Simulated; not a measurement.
# Dopants and impurities in AlN

Foreign atoms in AlN (P6₃mc): Se on an N site (Se_N); Te on an N site (Te_N); Br on an N site (Br_N); Sb on an N site (Sb_N); C on an N site (C_N). All were run with r²SCAN. Each line is the lowest formation energy of one defect, its slope the charge, its dots the transition levels. Chemical potentials are those of the pure elements.

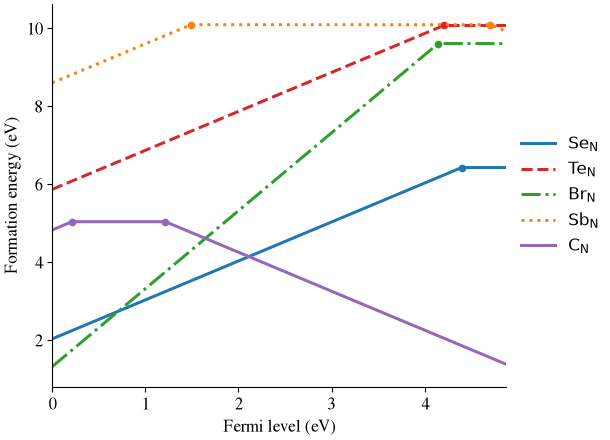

Se_N and Te_N are donors with their level in the gap; Se_N has the shallowest, 0.48 eV below the conduction edge.

| defect | charge states | transition levels above the valence edge (eV) |
| --- | --- | --- |
| Se_N | +1 to −1 | +1/0 at 4.40 |
| Te_N | +1 to −1 | +1/0 at 4.20 |
| Br_N | +2 to −1 | +2/0 at 4.14 |
| Sb_N | +1 to −1 | +1/0 at 1.49 and 0/−1 at 4.70 |
| C_N | +1 to −1 | +1/0 at 0.21 and 0/−1 at 1.22 |

Charged states carry finite-size corrections of up to 1.41 eV. Levels within about 0.2 eV of a band edge can't be told from shallow ones in a cell of 72 atoms. The gap is 4.88 eV in r²SCAN, as a rule still less than the measured one. Compounds of the foreign elements can set lower chemical potentials, which raises each defect's energy by an amount of its own and leaves its levels alone; so compare slopes and levels rather than heights.

Values given without a source come from calculations.

Wall times in the study that this comes from, which may hold more runs than are used here, on shared hosts:

| run | level | formula | atoms | charge | k-mesh | cutoff | hardware | runs | wall time |
| --- | --- | --- | --- | --- | --- | --- | --- | --- | --- |
| relaxation of atoms | r2SCAN | Al36SeN35; Al36TeN35; Al36CN35 | 72 | -1 to +1 | 1×1×1 | 500 eV | 4 threads of Arm Neoverse V1 | 6 | 91 s to 3.2 min each |
| relaxation of atoms | r2SCAN, spin-polarised | Al36SeN35; Al36TeN35; Al36CN35 | 72 | 0 to +1 | 1×1×1 | 500 eV | 4 threads of Arm Neoverse V1 | 4 | 3.4 to 7.9 min each |
| relaxation of atoms and bands | r2SCAN | AlN | 8 | 0 | 3×3×1 | 500 eV | 4 threads of Arm Neoverse V1 | 3 | 11 s each |
| SCF, from a saved state | r2SCAN | Al36SeN35; Al36TeN35; Al36CN35 | 72 | -1 to +1 | 2×2×2 | 500 eV | 4 threads of Arm Neoverse V1 | 6 | 76 to 89 s each |
| SCF, from a saved state | r2SCAN, spin-polarised | Al36SeN35; Al36TeN35; Al36CN35 | 72 | 0 | 2×2×2 | 500 eV | 4 threads of Arm Neoverse V1 | 7 | 3.1 to 5.8 min each |
| SCF and fields at the nuclei, from a saved state | r2SCAN, spin-polarised | Al36SeN35; Al36TeN35; Al36CN35 | 72 | 0 to +1 | 2×2×2 | 500 eV | 4 threads of Arm Neoverse V1 | 4 | 3 to 3.3 min each |
| SCF and bands | r2SCAN | AlN | 8 | 0 | 6×6×2 | 500 eV | 4 threads of Arm Neoverse V1 | 3 | 7.4 to 7.7 s each |
| place-levels (post-processing) | r2SCAN | Al36SeN35; Al36TeN35; Al36CN35 | 72 | 0 | – | – | 4 threads of Arm Neoverse V1 | 3 | 0.34 to 0.55 s each |
| relaxation of atoms | r2SCAN, spin-polarised | Al36BrN35; Al36SbN35 | 72 | -1 to +1 | 1×1×1 | 500 eV | 4 threads of Arm Neoverse V2 | 4 | 4 to 8 min each |
| relaxation of atoms | r2SCAN | Al36BrN35; Al36SbN35 | 72 | 0 to +2 | 1×1×1 | 500 eV | 4 threads of Arm Neoverse V2 | 3 | 99 s to 3.5 min each |
| relaxation of atoms and bands | r2SCAN | AlN | 8 | 0 | 3×3×1 | 500 eV | 4 threads of Arm Neoverse V2 | 2 | 8.8 to 10 s each |
| SCF and fields at the nuclei, from a saved state | r2SCAN, spin-polarised | Al36BrN35; Al36SbN35 | 72 | -1 to +1 | 2×2×2 | 500 eV | 4 threads of Arm Neoverse V2 | 4 | 2.8 to 3.8 min each |
| SCF, from a saved state | r2SCAN | Al36BrN35; Al36SbN35 | 72 | 0 to +2 | 2×2×2 | 500 eV | 4 threads of Arm Neoverse V2 | 8 | 55 to 78 s each |
| SCF and bands | r2SCAN | AlN | 8 | 0 | 6×6×2 | 500 eV | 4 threads of Arm Neoverse V2 | 2 | 6.6 to 7.4 s each |
| place-levels (post-processing) | r2SCAN | Al36BrN35; Al36SbN35 | 72 | 0 | – | – | 4 threads of Arm Neoverse V2 | 2 | 0.32 to 0.42 s each |

Each time is that of one step. Some steps read the files of earlier runs, which need not all be listed here.
